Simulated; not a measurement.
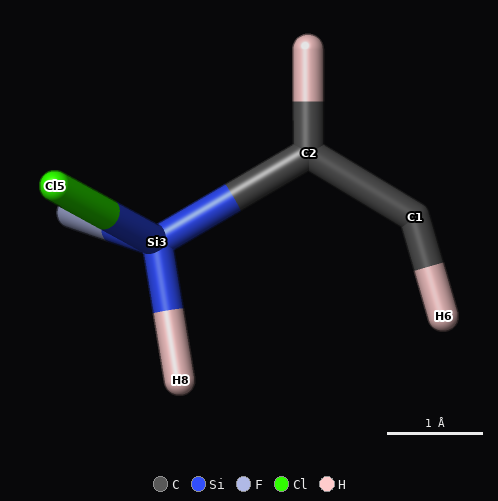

Figure 1. The structure as given in the input (stick view, seen on its broad side; atoms are numbered from 1 in the order of the input). Bond lengths as drawn: Cl–Si 2.04 Å, C–C 1.30 Å, C–H 1.08 to 1.09 Å, C–Si 1.85 Å, F–Si 1.59 Å and H–Si 1.47 Å.

# Single-point calculation, with input and output: C₂H₃ClFSi (charge −2)

- system: C₂H₃ClFSi, charge −2, multiplicity 2
- method: UKS revPBE-d3bjatm/6-31G*

Some settings of this run were made unusual or wrong on purpose. The geometry comes from this level: PBE0-D4/def2-TZVP.

The input
```yaml
crystal:
  periodic: [false, false, false]
  atoms:
    - {symbol: C, position_ang: [-1.101760, -0.701317, -1.266484]}
    - {symbol: C, position_ang: [-0.005242, -0.822380, -0.570043]}
    - {symbol: Si, position_ang: [0.462688, 0.542021, 0.586642]}
    - {symbol: F, position_ang: [1.852344, 1.181748, 0.149429]}
    - {symbol: Cl, position_ang: [0.711032, -0.181824, 2.478852]}
    - {symbol: H, position_ang: [-1.894081, 0.027177, -1.379292]}
    - {symbol: H, position_ang: [0.625362, -1.708386, -0.655721]}
    - {symbol: H, position_ang: [-0.558245, 1.605762, 0.600817]}
basis:
  gaussian: {orbitals: "6-31G*"}
total_charge: -2
magnetization: {spin_polarized: true, initial_magnetization: 1}
hamiltonian: {xc: {name: revPBE}, dispersion: d3bjatm}
```

Run as:
```bash
dft run in.yaml --threads 4 --pin off --events-out ev --progress --plain --max-ram 10444MiB
```

The program's output
```
Functional definition: revPBE
  name "revPBE"
  cite "Zhang & Yang, Phys. Rev. Lett. 80, 890 (1998) doi:10.1103/PhysRevLett.80.890"
  cite "Perdew, Burke & Ernzerhof, Phys. Rev. Lett. 77, 3865 (1996) doi:10.1103/PhysRevLett.77.3865"
  parameter kappa = 1.245
  parameter beta = 0.06672455060314922
  exchange = pbe_x(kappa = kappa, mu = beta*pi^2/3)
  correlation = pbe_c(beta = beta)
1015 factors; their error is unknown
mean field evaluation 1: about -25208.9364 eV, gradient 5.6e1 eV
mean field evaluation 2: about -24988.7138 eV, gradient 1.7e2 eV
mean field evaluation 4: about -25213.7271 eV, gradient 4.1e1 eV
mean field evaluation 8: about -25226.4360 eV, gradient 6.1e-1 eV
mean field evaluation 16: about -25226.3655 eV, gradient 7.6e-3 eV
mean field evaluation 32: about -25225.5797 eV, gradient 6.5e0 eV
mean field -25226.36552217 eV, -927.0518338950 hartree, gradient 1.1e-5 eV, S^2 0.756537; 5 other end points of the search recorded, 0 dependent functions left out
reference -25226.36556992 eV, -927.0518356500 hartree; 29, 28 occupied and 60, 61 virtual orbitals, 1015 factors
Total energy: -25226.83482225 eV, -927.0690803549 hartree
```

Outcome

- outcome: converged
- total energy: −25226.8348 eV
- mean-field energy: −25226.3656 eV
- dispersion energy: −0.4693 eV
- ⟨S²⟩: 0.757
- SCF solution under orbital rotations: stable
- hardware: 4 threads of Arm Neoverse V2, 23 GiB of memory available, shared host
- wall time: 2.2 s (CPU time 8 s)
- peak memory: 0.45 GiB

This input holds a deliberate fault: charge. The run converged all the same; its numbers are those of the faulty input and shouldn't be used.
